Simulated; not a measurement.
**Geometry relaxation, with input and output: WBr2Cl3 (part 1 of 2)**

System: WBr2Cl3 (P3m1, 6 atoms in the cell).
Method: DFT PBE, scalar-relativistic, plane waves, PAW, no spin polarisation.

The structure was made by a generator, so it may or may not be a known phase. Figures and captions count atoms from 1; the log counts them from 0 in places.

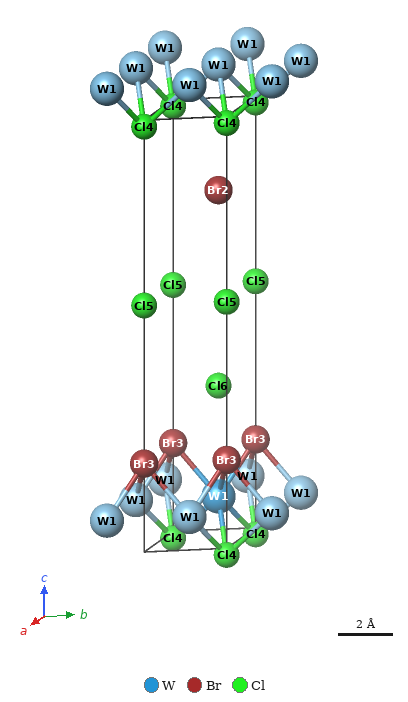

**Figure 1.** The structure as given in the input (ball-and-stick view of the cell of the calculation, seen slightly off an axis; neighbours outside the cell are drawn fainter; atoms are numbered from 1 in the order of the input). An atom can appear more than once, as a periodic image.

**Input file**
```yaml
crystal:
  lattice:
    - [3.1355833292, 0.0, 0.0]
    - [-1.5677916646, 2.7154948188, 0.0]
    - [0.0, 0.0, 16.7568976412]
  atoms:
    - { symbol: W, position: [0.3333333333, 0.6666666667, 0.0913418978] }
    - { symbol: Br, position: [0.3333333333, 0.6666666667, 0.8005385073] }
    - { symbol: Br, position: [0.0, 0.0, 0.2046730777] }
    - { symbol: Cl, position: [0.0, 0.0, 0.9847891626] }
    - { symbol: Cl, position: [0.0, 0.0, 0.5708033961] }
    - { symbol: Cl, position: [0.3333333333, 0.6666666667, 0.3478539384] }
basis:
  ecutwfc: 420
kpoints:
  mp_grid: { grid: [12, 12, 4] }
hamiltonian:
  xc: pbe
scf:
  occupations: { method: gaussian, width: 0.1 }
output:
  forces: true
  stress: true
  eigenvalues: true
relax:
  adjacent_minimum: "off"
  f_tol: 0.01
  max_steps: 80
  cell: { stress_tol: 0.05 }
```

Command:
```bash
dft run input.yaml --threads 1 --pin off --max-ram 2560MiB --backend cpu --events-out ev --progress --plain --runs-dir out
```

**Log**
```
Engine: dft, x86_64-unknown-linux-gnu
Pseudopotentials: kind: paw
Pseudopotential: W, paw, valence charge 14, recommended cutoff 420 eV (normal), W.paw
Pseudopotential: Br, paw, valence charge 7, recommended cutoff 420 eV (normal), Br.paw
Pseudopotential: Cl, paw, valence charge 7, recommended cutoff 420 eV (normal), Cl.paw
Functional definition: PBE
  parameter kappa = 0.804
  parameter beta = 0.06672455060314922
  exchange = pbe_x(kappa = kappa, mu = beta*pi^2/3)
  correlation = pbe_c(beta = beta)
Crystal: 6 atoms, lattice volume = 142.679 Å³
Basis set: ecut = 420 eV, 2781 PW (Γ), exchange–correlation on 48×48×240 points (8 copies of the dense FFT grid, shifted against one another)
Bands: 31, of which v1, the nominal top of the filled ones, is band 25 counted from 1 (24 counted from 0)
Symmetry: 6 space group operations
Space group: P3m1 (ITA 156), of the structure as read, at distance tolerance 5.2e-5 Å
k-points: 69 of 576 (time reversal used)
Non-local potential: W, projectors of the file, l = 0: 3, l = 1: 2, l = 2: 2, l = 3: 1
Non-local potential: Br, projectors of the file, l = 0: 2, l = 1: 2, l = 2: 2
Non-local potential: Cl, projectors of the file, l = 0: 2, l = 1: 2, l = 2: 2
PAW form: soft (Blöchl's): semilocal exchange-correlation on the pseudo side does not see the compensation charge
PAW one-centre angular grid: W, 590 points (default); XC on 64 Gauss nodes
PAW one-centre angular grid: Br, 110 points (default); XC on 64 Gauss nodes
PAW one-centre angular grid: Cl, 110 points (default); XC on 64 Gauss nodes
Initial density: superposition of atomic densities (neutral atoms: chi_scale 0, normalization atom), corrected by the library's trained network
Initial wavefunctions: pseudopotential atomic-orbital guess
Functional: x = pbe(κ = 0.804, μ = 0.2195149727645171), c = pbe(β = 0.06672455060314922)
SCF iter   1: F=—  HF=-19187.701938 eV  |F-HF|=—  |Δ(HF+E_count)|=         —  Δρ=2.09e-2  dr2=9.58e0  ethr=1.77e-3  ⟨swp⟩=8.6  Hψ=11643  notcnv=0
preconditioner: auto → LDOS  [metal: Δε(μ)=0.008 eV  Ē_g=8.552 eV  σ=0.100 eV  W_gap=0.04  n_scr=12 (ndim 8)  ℏωp=19.9 eV  f_vac=0.084  D(μ)=7.19/eV (n_scr^D=82)  β→1.0]
SCF iter   2: F=—  HF=-19187.530945 eV  |F-HF|=—  |Δ(HF+E_count)|=   1.71e-1  Δρ=5.35e-3  dr2=4.45e-1  ethr=1.77e-3  ⟨swp⟩=1.1  Hψ=2700  notcnv=0  defer=3
SCF iter   3: F=—  HF=-19187.520602 eV  |F-HF|=—  |Δ(HF+E_count)|=   1.03e-2  Δρ=2.15e-3  dr2=2.70e-2  ethr=9.09e-4  ⟨swp⟩=1.0  Hψ=2056  notcnv=0  defer=47
SCF iter   4: F=—  HF=-19187.517566 eV  |F-HF|=—  |Δ(HF+E_count)|=   3.04e-3  Δρ=6.19e-4  dr2=3.54e-3  ethr=5.52e-5  ⟨swp⟩=2.0  Hψ=3044  notcnv=0  defer=47
SCF iter   5: F=—  HF=-19187.517444 eV  |F-HF|=—  |Δ(HF+E_count)|=   1.22e-4  Δρ=2.55e-4  dr2=3.14e-4  ethr=7.23e-6  ⟨swp⟩=2.0  Hψ=2527  notcnv=0  defer=47
SCF iter   6: F=—  HF=-19187.517398 eV  |F-HF|=—  |Δ(HF+E_count)|=   4.64e-5  Δρ=7.18e-5  dr2=3.07e-5  ethr=6.41e-7  ⟨swp⟩=2.0  Hψ=3020  notcnv=0  defer=47
SCF iter   7: F=—  HF=-19187.517306 eV  |F-HF|=—  |Δ(HF+E_count)|=   9.16e-5  Δρ=2.44e-5  dr2=2.38e-6  ethr=6.26e-8  ⟨swp⟩=1.2  Hψ=2106  notcnv=0  defer=47
SCF iter   8: F=—  HF=-19187.517306 eV  |F-HF|=—  |Δ(HF+E_count)|=   1.56e-7  Δρ=5.88e-6  dr2=1.86e-7  ethr=4.85e-9  ⟨swp⟩=1.9  Hψ=2552  notcnv=0  defer=47
SCF iter   9: F=-19187.517306 eV  HF=-19187.517306 eV  |F-HF|=5.82e-9  |Δ(HF+E_count)|=   5.84e-9  Δρ=1.89e-6  dr2=1.11e-8  ethr=2.04e-10  ⟨swp⟩=11.6  Hψ=9639  notcnv=0
SCF 1 converged in 9 iterations: F = -19187.517306 eV  dr2 = 1.11e-8
  greatest PAW one-centre occupation: 0.999 electrons in one spin orbital (limit 2), on the W atom at site 0 (counted from 0), in its partial waves of l = 0
relax step   1: F+E_penalty+E_count = -19187.51730612 eV  Δ(F+E_penalty+E_count) = +0.000e0 eV  max|allowed force component| = 8.836e-2 eV/Å  Δτ_max = 0.0000 Å  P = +0.183 GPa  Ω = 142.679 Å³  (9 SCF iters, dr2 threshold 1.00e-7 eV, accepted)
Crystal: 6 atoms, lattice volume = 143.137 Å³
Basis set: ecut = 420 eV, 2793 PW (Γ), exchange–correlation on 48×48×240 points (8 copies of the dense FFT grid, shifted against one another)
Initial density: handed on by an earlier stage of this run
Initial wavefunctions: those handed on with the density
iter 1 solved again at ethr=1.32e-4 eV; its pass at ethr=3.10e-3 eV (dr2=6.45e-2 eV) is discarded
SCF iter   1: F=—  HF=-19187.528427 eV  |F-HF|=—  |Δ(HF+E_count)|=         —  Δρ=2.62e-3  dr2=6.47e-2  ethr=1.32e-4  ⟨swp⟩=1.0  Hψ=11437  notcnv=0
preconditioner: auto → LDOS  [metal: Δε(μ)=0.036 eV  Ē_g=8.438 eV  σ=0.100 eV  W_gap=0.20  n_scr=12 (ndim 8)  ℏωp=19.9 eV  f_vac=0.086  D(μ)=5.34/eV (n_scr^D=54)  β→1.0]
SCF iter   2: F=—  HF=-19187.526480 eV  |F-HF|=—  |Δ(HF+E_count)|=   1.95e-3  Δρ=1.35e-3  dr2=6.04e-3  ethr=1.32e-4  ⟨swp⟩=2.0  Hψ=2744  notcnv=0
SCF iter   3: F=—  HF=-19187.525267 eV  |F-HF|=—  |Δ(HF+E_count)|=   1.21e-3  Δρ=3.40e-4  dr2=6.39e-4  ethr=1.23e-5  ⟨swp⟩=2.0  Hψ=3254  notcnv=0
SCF iter   4: F=—  HF=-19187.525186 eV  |F-HF|=—  |Δ(HF+E_count)|=   8.14e-5  Δρ=6.09e-5  dr2=1.41e-5  ethr=1.30e-6  ⟨swp⟩=2.0  Hψ=2613  notcnv=0
SCF iter   5: F=—  HF=-19187.525100 eV  |F-HF|=—  |Δ(HF+E_count)|=   8.57e-5  Δρ=1.22e-5  dr2=4.54e-7  ethr=1.22e-9  ⟨swp⟩=6.1  Hψ=11591  notcnv=0
SCF iter   6: F=-19187.525100 eV  HF=-19187.525101 eV  |F-HF|=5.52e-8  |Δ(HF+E_count)|=   1.49e-7  Δρ=5.56e-6  dr2=8.34e-8  ethr=9.27e-10  ⟨swp⟩=3.0  Hψ=8140  notcnv=0
SCF 2 converged in 6 iterations: F = -19187.525100 eV  dr2 = 8.34e-8
relax step   2: F+E_penalty+E_count = -19187.52510049 eV  Δ(F+E_penalty+E_count) = -7.794e-3 eV  max|allowed force component| = 6.169e-2 eV/Å  Δτ_max = 0.0419 Å  P = +0.149 GPa  Ω = 143.137 Å³  energy of the carried Pulay correction = -3.569e-5 eV  (6 SCF iters, dr2 threshold 6.00e-7 eV, accepted)
Crystal: 6 atoms, lattice volume = 145.644 Å³
Basis set: ecut = 420 eV, 2829 PW (Γ), exchange–correlation on 48×48×240 points (8 copies of the dense FFT grid, shifted against one another)
iter 1 solved again at ethr=1.66e-3 eV; its pass at ethr=3.10e-3 eV (dr2=8.14e-1 eV) is discarded
SCF iter   1: F=—  HF=-19187.554011 eV  |F-HF|=—  |Δ(HF+E_count)|=         —  Δρ=7.03e-3  dr2=8.13e-1  ethr=1.66e-3  ⟨swp⟩=1.0  Hψ=11618  notcnv=0
preconditioner: auto → LDOS  [metal: Δε(μ)=0.030 eV  Ē_g=8.488 eV  σ=0.100 eV  W_gap=0.17  n_scr=12 (ndim 8)  ℏωp=19.7 eV  f_vac=0.097  D(μ)=5.16/eV (n_scr^D=42)  β→1.0]
SCF iter   2: F=—  HF=-19187.540307 eV  |F-HF|=—  |Δ(HF+E_count)|=   1.37e-2  Δρ=3.69e-3  dr2=1.57e-1  ethr=1.66e-3  ⟨swp⟩=1.4  Hψ=2179  notcnv=0
SCF iter   3: F=—  HF=-19187.532325 eV  |F-HF|=—  |Δ(HF+E_count)|=   7.98e-3  Δρ=8.48e-4  dr2=1.43e-2  ethr=3.21e-4  ⟨swp⟩=1.6  Hψ=2746  notcnv=0
SCF iter   4: F=—  HF=-19187.531628 eV  |F-HF|=—  |Δ(HF+E_count)|=   6.97e-4  Δρ=1.52e-4  dr2=2.42e-4  ethr=2.92e-5  ⟨swp⟩=2.0  Hψ=2611  notcnv=0
SCF iter   5: F=—  HF=-19187.531486 eV  |F-HF|=—  |Δ(HF+E_count)|=   1.42e-4  Δρ=3.20e-5  dr2=4.60e-6  ethr=4.94e-7  ⟨swp⟩=2.0  Hψ=2832  notcnv=0
SCF iter   6: F=-19187.531486 eV  HF=-19187.531487 eV  |F-HF|=3.30e-7  |Δ(HF+E_count)|=   3.25e-7  Δρ=1.46e-5  dr2=5.76e-7  ethr=1.22e-9  ⟨swp⟩=10.7  Hψ=11754  notcnv=0
SCF 3 converged in 6 iterations: F = -19187.531486 eV  dr2 = 5.76e-7
relax step   3: F+E_penalty+E_count = -19187.53148642 eV  Δ(F+E_penalty+E_count) = -6.386e-3 eV  max|allowed force component| = 9.124e-2 eV/Å  Δτ_max = 0.0670 Å  P = +0.097 GPa  Ω = 145.644 Å³  energy of the carried Pulay correction = -2.291e-4 eV  (6 SCF iters, dr2 threshold 6.00e-7 eV, accepted)
Crystal: 6 atoms, lattice volume = 147.085 Å³
Basis set: ecut = 420 eV, 2843 PW (Γ), exchange–correlation on 48×48×240 points (8 copies of the dense FFT grid, shifted against one another)
iter 1 solved again at ethr=9.16e-4 eV; its pass at ethr=3.10e-3 eV (dr2=4.49e-1 eV) is discarded
SCF iter   1: F=—  HF=-19187.542423 eV  |F-HF|=—  |Δ(HF+E_count)|=         —  Δρ=4.48e-3  dr2=4.45e-1  ethr=9.16e-4  ⟨swp⟩=1.0  Hψ=11386  notcnv=0
preconditioner: auto → LDOS  [metal: Δε(μ)=0.050 eV  Ē_g=8.457 eV  σ=0.100 eV  W_gap=0.27  n_scr=12 (ndim 8)  ℏωp=19.6 eV  f_vac=0.104  D(μ)=5.47/eV (n_scr^D=56)  β→1.0]
SCF iter   2: F=—  HF=-19187.535793 eV  |F-HF|=—  |Δ(HF+E_count)|=   6.63e-3  Δρ=2.07e-3  dr2=6.73e-2  ethr=9.07e-4  ⟨swp⟩=1.0  Hψ=2139  notcnv=0
SCF iter   3: F=—  HF=-19187.533642 eV  |F-HF|=—  |Δ(HF+E_count)|=   2.15e-3  Δρ=5.75e-4  dr2=6.81e-3  ethr=1.37e-4  ⟨swp⟩=1.7  Hψ=2499  notcnv=0
SCF iter   4: F=—  HF=-19187.533200 eV  |F-HF|=—  |Δ(HF+E_count)|=   4.42e-4  Δρ=9.28e-5  dr2=1.26e-4  ethr=1.39e-5  ⟨swp⟩=1.9  Hψ=2833  notcnv=0
SCF iter   5: F=—  HF=-19187.533092 eV  |F-HF|=—  |Δ(HF+E_count)|=   1.08e-4  Δρ=1.84e-5  dr2=1.27e-6  ethr=2.58e-7  ⟨swp⟩=1.8  Hψ=2598  notcnv=0
SCF iter   6: F=-19187.533093 eV  HF=-19187.533093 eV  |F-HF|=5.89e-8  |Δ(HF+E_count)|=   4.63e-7  Δρ=7.03e-6  dr2=1.33e-7  ethr=1.06e-9  ⟨swp⟩=7.4  Hψ=9941  notcnv=0
SCF 4 converged in 6 iterations: F = -19187.533093 eV  dr2 = 1.33e-7
relax step   4: F+E_penalty+E_count = -19187.53309255 eV  Δ(F+E_penalty+E_count) = -1.606e-3 eV  max|allowed force component| = 3.313e-2 eV/Å  Δτ_max = 0.0382 Å  P = -0.056 GPa  Ω = 147.085 Å³  energy of the carried Pulay correction = -3.387e-4 eV  (6 SCF iters, dr2 threshold 5.20e-7 eV, accepted)
Crystal: 6 atoms, lattice volume = 147.839 Å³
Basis set: ecut = 420 eV, 2855 PW (Γ), exchange–correlation on 48×48×240 points (8 copies of the dense FFT grid, shifted against one another)
iter 1 solved again at ethr=3.18e-4 eV; its pass at ethr=3.10e-3 eV (dr2=1.56e-1 eV) is discarded
SCF iter   1: F=—  HF=-19187.537911 eV  |F-HF|=—  |Δ(HF+E_count)|=         —  Δρ=3.22e-3  dr2=1.53e-1  ethr=3.18e-4  ⟨swp⟩=1.0  Hψ=11533  notcnv=0
preconditioner: auto → LDOS  [metal: Δε(μ)=0.012 eV  Ē_g=8.453 eV  σ=0.100 eV  W_gap=0.06  n_scr=12 (ndim 8)  ℏωp=19.6 eV  f_vac=0.111  D(μ)=5.70/eV (n_scr^D=56)  β→1.0]
SCF iter   2: F=—  HF=-19187.535148 eV  |F-HF|=—  |Δ(HF+E_count)|=   2.76e-3  Δρ=1.48e-3  dr2=1.42e-2  ethr=3.13e-4  ⟨swp⟩=2.0  Hψ=2573  notcnv=0
SCF iter   3: F=—  HF=-19187.533748 eV  |F-HF|=—  |Δ(HF+E_count)|=   1.40e-3  Δρ=4.06e-4  dr2=1.55e-3  ethr=2.90e-5  ⟨swp⟩=2.0  Hψ=3263  notcnv=0
SCF iter   4: F=—  HF=-19187.533640 eV  |F-HF|=—  |Δ(HF+E_count)|=   1.08e-4  Δρ=6.99e-5  dr2=4.52e-5  ethr=3.16e-6  ⟨swp⟩=2.0  Hψ=2528  notcnv=0
SCF iter   5: F=—  HF=-19187.533543 eV  |F-HF|=—  |Δ(HF+E_count)|=   9.74e-5  Δρ=1.67e-5  dr2=8.72e-7  ethr=9.22e-8  ⟨swp⟩=2.0  Hψ=3098  notcnv=0
SCF iter   6: F=—  HF=-19187.533543 eV  |F-HF|=—  |Δ(HF+E_count)|=   1.56e-7  Δρ=5.38e-6  dr2=9.76e-8  ethr=1.40e-10  ⟨swp⟩=8.0  Hψ=11345  notcnv=0
SCF iter   7: F=-19187.533543 eV  HF=-19187.533543 eV  |F-HF|=8.01e-9  |Δ(HF+E_count)|=   5.91e-9  Δρ=1.40e-6  dr2=1.13e-8  ethr=1.40e-10  ⟨swp⟩=5.0  Hψ=7373  notcnv=0
SCF 5 converged in 7 iterations: F = -19187.533543 eV  dr2 = 1.13e-8
relax step   5: F+E_penalty+E_count = -19187.53354299 eV  Δ(F+E_penalty+E_count) = -4.504e-4 eV  max|allowed force component| = 5.339e-3 eV/Å  Δτ_max = 0.0393 Å  P = +0.095 GPa  Ω = 147.839 Å³  energy of the carried Pulay correction = -3.956e-4 eV  (7 SCF iters, dr2 threshold 6.86e-8 eV, accepted)
Crystal: 6 atoms, lattice volume = 148.649 Å³
Basis set: ecut = 420 eV, 2867 PW (Γ), exchange–correlation on 48×48×240 points (8 copies of the dense FFT grid, shifted against one another)
iter 1 solved again at ethr=4.66e-4 eV; its pass at ethr=3.10e-3 eV (dr2=2.28e-1 eV) is discarded
SCF iter   1: F=—  HF=-19187.538377 eV  |F-HF|=—  |Δ(HF+E_count)|=         —  Δρ=3.10e-3  dr2=2.28e-1  ethr=4.66e-4  ⟨swp⟩=1.0  Hψ=9445  notcnv=0
preconditioner: auto → LDOS  [metal: Δε(μ)=0.032 eV  Ē_g=8.450 eV  σ=0.100 eV  W_gap=0.18  n_scr=12 (ndim 8)  ℏωp=19.5 eV  f_vac=0.115  D(μ)=5.62/eV (n_scr^D=56)  β→1.0]
SCF iter   2: F=—  HF=-19187.534745 eV  |F-HF|=—  |Δ(HF+E_count)|=   3.63e-3  Δρ=1.18e-3  dr2=2.19e-2  ethr=4.65e-4  ⟨swp⟩=1.0  Hψ=2139  notcnv=0
SCF iter   3: F=—  HF=-19187.533894 eV  |F-HF|=—  |Δ(HF+E_count)|=   8.51e-4  Δρ=3.49e-4  dr2=2.18e-3  ethr=4.47e-5  ⟨swp⟩=2.0  Hψ=2506  notcnv=0
SCF iter   4: F=—  HF=-19187.533785 eV  |F-HF|=—  |Δ(HF+E_count)|=   1.09e-4  Δρ=5.27e-5  dr2=5.22e-5  ethr=4.46e-6  ⟨swp⟩=2.0  Hψ=2674  notcnv=0
SCF iter   5: F=—  HF=-19187.533770 eV  |F-HF|=—  |Δ(HF+E_count)|=   1.44e-5  Δρ=1.25e-5  dr2=5.87e-7  ethr=1.06e-7  ⟨swp⟩=1.8  Hψ=3091  notcnv=0
SCF iter   6: F=—  HF=-19187.533680 eV  |F-HF|=—  |Δ(HF+E_count)|=   9.07e-5  Δρ=4.05e-6  dr2=3.61e-8  ethr=6.88e-11  ⟨swp⟩=8.1  Hψ=11688  notcnv=0
SCF iter   7: F=-19187.533680 eV  HF=-19187.533680 eV  |F-HF|=2.56e-9  |Δ(HF+E_count)|=   1.34e-8  Δρ=1.27e-6  dr2=5.59e-9  ethr=6.88e-11  ⟨swp⟩=4.4  Hψ=6965  notcnv=0
SCF 6 converged in 7 iterations: F = -19187.533680 eV  dr2 = 5.59e-9
relax step   6: F+E_penalty+E_count = -19187.53367964 eV  Δ(F+E_penalty+E_count) = -1.366e-4 eV  max|allowed force component| = 4.265e-3 eV/Å  Δτ_max = 0.0220 Å  P = -0.001 GPa  Ω = 148.649 Å³  energy of the carried Pulay correction = -4.565e-4 eV  (7 SCF iters, dr2 threshold 3.37e-8 eV, accepted)
Crystal: 6 atoms, lattice volume = 148.990 Å³
iter 1 solved again at ethr=1.20e-4 eV; its pass at ethr=3.10e-3 eV (dr2=5.88e-2 eV) is discarded
SCF iter   1: F=—  HF=-19187.534804 eV  |F-HF|=—  |Δ(HF+E_count)|=         —  Δρ=1.50e-3  dr2=5.89e-2  ethr=1.20e-4  ⟨swp⟩=1.0  Hψ=9296  notcnv=0
preconditioner: auto → LDOS  [metal: Δε(μ)=0.019 eV  Ē_g=8.436 eV  σ=0.100 eV  W_gap=0.11  n_scr=12 (ndim 8)  ℏωp=19.5 eV  f_vac=0.116  D(μ)=5.82/eV (n_scr^D=56)  β→1.0]
SCF iter   2: F=—  HF=-19187.533916 eV  |F-HF|=—  |Δ(HF+E_count)|=   8.88e-4  Δρ=4.02e-4  dr2=2.32e-3  ethr=1.20e-4  ⟨swp⟩=1.0  Hψ=2139  notcnv=0
SCF iter   3: F=—  HF=-19187.533820 eV  |F-HF|=—  |Δ(HF+E_count)|=   9.59e-5  Δρ=1.57e-4  dr2=3.11e-4  ethr=4.73e-6  ⟨swp⟩=2.1  Hψ=2704  notcnv=0
SCF iter   4: F=—  HF=-19187.533800 eV  |F-HF|=—  |Δ(HF+E_count)|=   2.07e-5  Δρ=2.38e-5  dr2=1.08e-5  ethr=6.34e-7  ⟨swp⟩=2.2  Hψ=3010  notcnv=0
SCF iter   5: F=—  HF=-19187.533788 eV  |F-HF|=—  |Δ(HF+E_count)|=   1.16e-5  Δρ=5.40e-6  dr2=1.09e-7  ethr=2.20e-8  ⟨swp⟩=1.7  Hψ=2555  notcnv=0
SCF iter   6: F=—  HF=-19187.533698 eV  |F-HF|=—  |Δ(HF+E_count)|=   8.96e-5  Δρ=1.31e-6  dr2=6.37e-9  ethr=2.22e-10  ⟨swp⟩=2.1  Hψ=3369  notcnv=0
SCF iter   7: F=—  HF=-19187.533698 eV  |F-HF|=—  |Δ(HF+E_count)|=   1.47e-9  Δρ=4.50e-7  dr2=7.35e-10  ethr=1.30e-11  ⟨swp⟩=2.1  Hψ=3519  notcnv=0
SCF iter   8: F=—  HF=-19187.533698 eV  |F-HF|=—  |Δ(HF+E_count)|=  2.55e-11  Δρ=1.40e-7  dr2=6.27e-11  ethr=1.50e-12  ⟨swp⟩=2.0  Hψ=3221  notcnv=0
SCF iter   9: F=-19187.533698 eV  HF=-19187.533698 eV  |F-HF|=3.64e-12  |Δ(HF+E_count)|=  7.28e-12  Δρ=4.93e-8  dr2=7.70e-12  ethr=1.00e-12  ⟨swp⟩=5.1  Hψ=8191  notcnv=0
SCF 7 converged in 9 iterations: F = -19187.533698 eV  dr2 = 7.70e-12
relax step   7: F+E_penalty+E_count = -19187.53369833 eV  Δ(F+E_penalty+E_count) = -1.869e-5 eV  max|allowed force component| = 3.077e-3 eV/Å  Δτ_max = 0.0135 Å  P = -0.010 GPa  Ω = 148.990 Å³  energy of the carried Pulay correction = -4.820e-4 eV  (9 SCF iters, accepted)
Initial wavefunctions: pseudopotential atomic-orbital guess (no wavefunctions were taken with the density)
iter 1 solved again at ethr=7.99e-6 eV; its pass at ethr=3.10e-3 eV (dr2=3.92e-3 eV) is discarded
```

Cost: the PBE cell relaxation behind this (6 atoms in its input) needed 2.4 min of wall time on one thread of Intel Xeon Platinum 8488C (Sapphire Rapids), with a peak memory of 0.61 GiB. The host was shared, and the program was a development build.
